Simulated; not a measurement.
# Single-point calculation of TiRe

TiRe (Pm-3m, 2 atoms in the cell), computed with DFT r2SCAN, scalar-relativistic, plane waves, PAW, no spin polarisation.

The structure derives from an entry of the Crystallography Open Database.

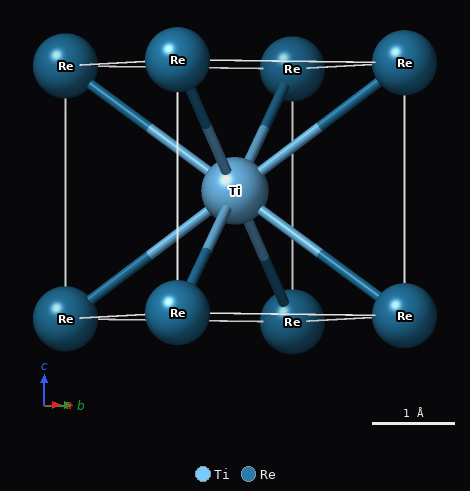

*The structure (ball-and-stick view of the cell of the calculation, seen at an oblique angle).*

Near neighbours in the crystal (not all of them lie inside the picture): Ti has 8 Re at 2.70 Å; Re has 8 Ti at 2.70 Å.

### Summary

| quantity | value |
| --- | --- |
| outcome | converged |
| space group (tolerance 0.01 Å) | Pm-3m (221) |
| electrons treated | 27 |
| free energy | −13386.0579 eV |
| Fermi energy | 18.712 eV |
| gap on the k-point mesh | none (metallic) |
| pressure | −3.67 GPa |
| largest force (length of the vector) | under 0.001 eV/Å |
| hardware | 4 threads of Intel Xeon @ 2.50GHz (Skylake/Cascade Lake), 32 GiB of memory available, shared host |
| wall time | 2.3 s (CPU time 7.4 s) |
| peak memory | 0.5 GiB |

### Remarks

Spin–orbit coupling is left out, which matters for Re.

### The input
```yaml
crystal:
  lattice:
    - [3.1180014047, 0.0, 0.0]
    - [0.0, 3.1180014047, 0.0]
    - [0.0, 0.0, 3.1180014047]
  atoms:
    - { symbol: Ti, position: [0.5, 0.5, 0.5] }
    - { symbol: Re, position: [0.0, 0.0, 0.0] }
basis:
  ecutwfc: 500
  ecutrho_ratio: 4
kpoints:
  mp_grid: { grid: [12, 12, 12] }
hamiltonian:
  xc: r2scan
scf:
  occupations: { method: gaussian, width: 0.05 }
output:
  forces: true
  stress: true
  eigenvalues: true
```

Command:
```bash
dft run input.yaml --threads 4 --pin off --max-ram 9216MiB --backend cpu --events-out ev --progress --plain --runs-dir out
```

### Output
```
Engine: dft, x86_64-unknown-linux-gnu
Pseudopotentials: kind: paw
Pseudopotential: Ti, paw, valence charge 12, recommended cutoff 500 eV (meta_gga), Ti.paw
Pseudopotential: Re, paw, valence charge 15, recommended cutoff 500 eV (meta_gga), Re.paw
Functional definition: r2SCAN
  parameter k0 = 0.174
  parameter k1 = 0.065
  parameter a1 = 4.9479
  exchange = r2scan_x(k0 = k0, k1 = k1, a1 = a1)
  correlation = r2scan_c
Crystal: 2 atoms, lattice volume = 30.313 Å³
Basis set: ecut = 500 eV, 751 PW (Γ), exchange–correlation on 96×96×96 points (64 copies of the dense FFT grid, shifted against one another)
Bands: 18, of which v1, the nominal top of the filled ones, is band 14 counted from 1 (13 counted from 0)
Symmetry: 48 space group operations
Space group: Pm-3m (ITA 221), of the structure as read, at distance tolerance 3.1e-5 Å
k-points: 84 of 1728
Non-local potential: Ti, projectors of the file, l = 0: 3, l = 1: 2, l = 2: 3, l = 3: 1
Non-local potential: Re, projectors of the file, l = 0: 3, l = 1: 2, l = 2: 2, l = 3: 1
PAW form: soft (Blöchl's): semilocal exchange-correlation on the pseudo side does not see the compensation charge
PAW frozen core: Ti, regenerated for the run's functional (the file was generated under x = pbe(κ = 0.804, μ = 0.2195149727645171), c = pbe(β = 0.06672455060314922))
PAW frozen core: Re, regenerated for the run's functional (the file was generated under x = pbe(κ = 0.804, μ = 0.2195149727645171), c = pbe(β = 0.06672455060314922))
PAW one-centre angular grid: Ti, 590 points (default); XC on 160 Gauss nodes
PAW one-centre angular grid: Re, 590 points (default); XC on 160 Gauss nodes
Initial density: superposition of atomic densities (neutral atoms: chi_scale 0, normalization atom), corrected by the library's trained network
Initial wavefunctions: pseudopotential atomic-orbital guess
Functional: x = r2scan, c = r2scan; τ floored in thin density (d = 2e-4 eV/Å³)
SCF iter   1: F=—  HF=-13386.070347 eV  |F-HF|=—  |Δ(HF+E_count)|=         —  Δρ=3.13e-2  dr2=4.82e-1  dr2_τ=1.17e-1  ethr=1.77e-3  ⟨swp⟩=5.0  Hψ=6284  notcnv=0
preconditioner: auto → none  [metal: Δε(μ)=0.035 eV  Ē_g=5.275 eV  σ=0.050 eV  W_gap=0.36  n_scr=6 (ndim 8)  ℏωp=22.4 eV  f_vac=0.000  D(μ)=1.14/eV (n_scr^D=6)  sad-step TF]
SCF iter   2: F=—  HF=-13386.061101 eV  |F-HF|=—  |Δ(HF+E_count)|=   9.25e-3  Δρ=1.47e-2  dr2=9.17e-2  dr2_τ=4.35e-2  ethr=1.77e-3  ⟨swp⟩=2.0  Hψ=2534  notcnv=0  defer=30
SCF iter   3: F=—  HF=-13386.056534 eV  |F-HF|=—  |Δ(HF+E_count)|=   4.57e-3  Δρ=3.31e-3  dr2=9.45e-4  dr2_τ=1.58e-4  ethr=3.40e-4  ⟨swp⟩=2.0  Hψ=2072  notcnv=0  defer=30
SCF iter   4: F=—  HF=-13386.058000 eV  |F-HF|=—  |Δ(HF+E_count)|=   1.47e-3  Δρ=1.25e-3  dr2=6.75e-4  dr2_τ=3.28e-5  ethr=3.50e-6  ⟨swp⟩=3.0  Hψ=2874  notcnv=0  defer=30
SCF iter   5: F=—  HF=-13386.057927 eV  |F-HF|=—  |Δ(HF+E_count)|=   7.32e-5  Δρ=1.22e-4  dr2=7.87e-6  dr2_τ=9.78e-7  ethr=2.50e-6  ⟨swp⟩=2.0  Hψ=1685  notcnv=0  defer=30
SCF iter   6: F=—  HF=-13386.057927 eV  |F-HF|=—  |Δ(HF+E_count)|=   4.23e-7  Δρ=1.40e-4  dr2=1.09e-5  dr2_τ=9.45e-7  ethr=2.91e-8  ⟨swp⟩=2.1  Hψ=1972  notcnv=0  defer=30
SCF iter   7: F=-13386.057926 eV  HF=-13386.057926 eV  |F-HF|=9.14e-9  |Δ(HF+E_count)|=   1.24e-6  Δρ=5.95e-6  dr2=1.22e-8  dr2_τ=1.43e-9  ethr=3.70e-10  ⟨swp⟩=4.7  Hψ=6000  notcnv=0
the search or the solves at the SCF's close seem to have found levels that the self-consistency loop had missed (the run counts 1). By its estimate they hold under 1e-12 electrons; where the run keeps them, the occupations were computed again with them
SCF 1 converged in 7 iterations: F = -13386.057926 eV  dr2 = 1.22e-8
  greatest PAW one-centre occupation: 1.000 electrons in one spin orbital (limit 2), on the Ti atom at site 0 (counted from 0), in its partial waves of l = 1
```

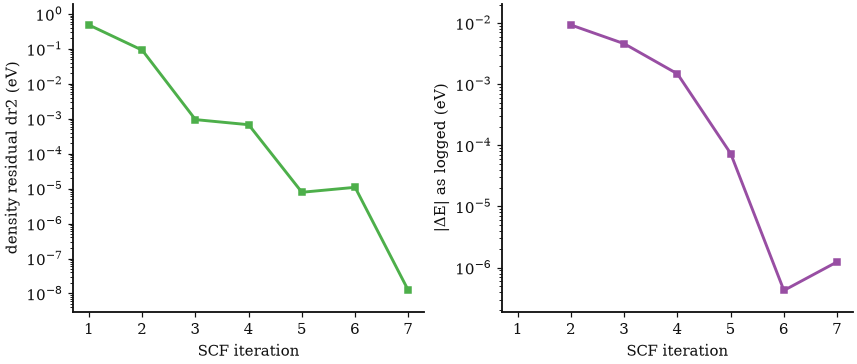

*Convergence of the self-consistent field: density residual dr2 and size of the energy change against the SCF iteration.*

The residual falls almost steadily, with no more than small rises.

```
SCF converged after 7 iterations
Free energy (F): -13386.057926 eV
Harris-Foulkes:  -13386.057926 eV  (|F-HF|=9.14e-9)
Internal energy: -13386.056651 eV  (E = F + TS)
E sigma→0 (E₀):  -13386.057289 eV
Entropy (-TS):   -0.001275 eV (-0.637 meV/atom)
Fermi energy:    18.711568 eV
--- Per-component energies (eV) ---
  E_band       = -253.179304
  E_kinetic    = 815.066712
  E_local      = -1538.455168  (includes V_loc(G=0)·N_el)
  E_nonlocal   = 57.472204
  E_hartree    = 591.147063
  E_xc         = -480.071605
  E_vxc        = -474.193139  (∫ρ·V_xc dr)
  E_paw        = -9746.300157  (= ΣΔE_a)
  E_vpaw       = -322.451881  (= ΣTr[D̂ρ^β])
  E_aug_tail   = 0.000061  (compensation charges beyond the density's cutoff)
  E_vtau       = 27.087179  (kinetic-family band-sum trace: ∫τ·v_τ [+ j·A + Jᵃ·Aᵃ] dr)
  E_ewald      = -3084.191432
  E_core_change = -0.724328  (= ΣΔE_core)
  E_smearing   = -0.001275  (= −TS)
  E_closure    = -0.000000  (closes the sum)
  Σ components = -13386.057926   (vs F -13386.057926, Δ=0.00e0)
--- Forces (eV/Å), atoms counted from 1 ---
  atom   1  Ti     0.00000000    -0.00000000     0.00000000
  atom   2  Re    -0.00000000     0.00000000     0.00000000
  max |Σ_I F_I| component: 5.10e-29 eV/Å
--- Stress (GPa, compression-positive) ---
       -3.673231       0.000000       0.000000
        0.000000      -3.673231       0.000000
       -0.000000       0.000000      -3.673231
  P = ⅓ Tr σ = -3.6732 GPa (-36.732 kbar)
--- Band table (eV; the first three rows and the last of 84) ---
  k-point 0: bands = ["-62.1999", "-39.6562", "-23.4198", "-23.4198", "-23.4198", "-14.7607", "-14.7607", "-14.7607", "10.6916", "14.4876", "14.4876", "18.7584", "18.7584", "18.7584", "21.9857", "21.9857", "23.7146", "23.7146"]
  k-point 1: bands = ["-62.1993", "-39.6552", "-23.4325", "-23.4179", "-23.4179", "-14.7775", "-14.7614", "-14.7614", "10.8494", "14.5670", "14.6040", "18.7277", "18.7277", "18.8208", "21.8114", "22.0455", "23.3272", "23.3272"]
  k-point 2: bands = ["-62.1977", "-39.6524", "-23.4671", "-23.4126", "-23.4126", "-14.8230", "-14.7634", "-14.7634", "11.3043", "14.8008", "14.9265", "18.6503", "18.6503", "19.0048", "21.3253", "22.2109", "22.5090", "22.5090"]
  k-point 83: bands = ["-62.1748", "-39.5989", "-23.5752", "-23.5752", "-23.5752", "-14.9588", "-14.9588", "-14.9588", "16.0326", "16.0326", "16.0326", "18.0604", "18.0604", "18.0604", "22.1599", "22.1599", "22.8696", "22.8696"]
```

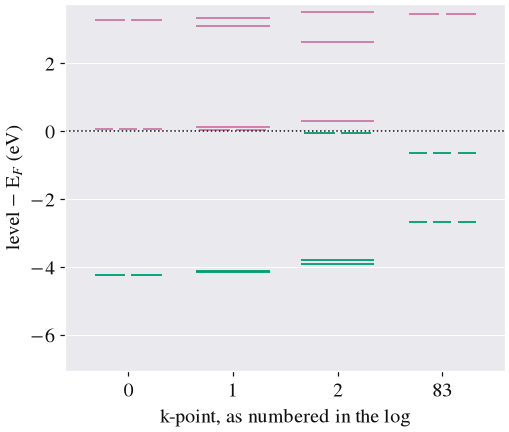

*Kohn–Sham levels near the Fermi level (dotted) at the few k-points that the log prints; levels within 0.02 eV of each other stand side by side.*

The system is metallic on the full mesh.
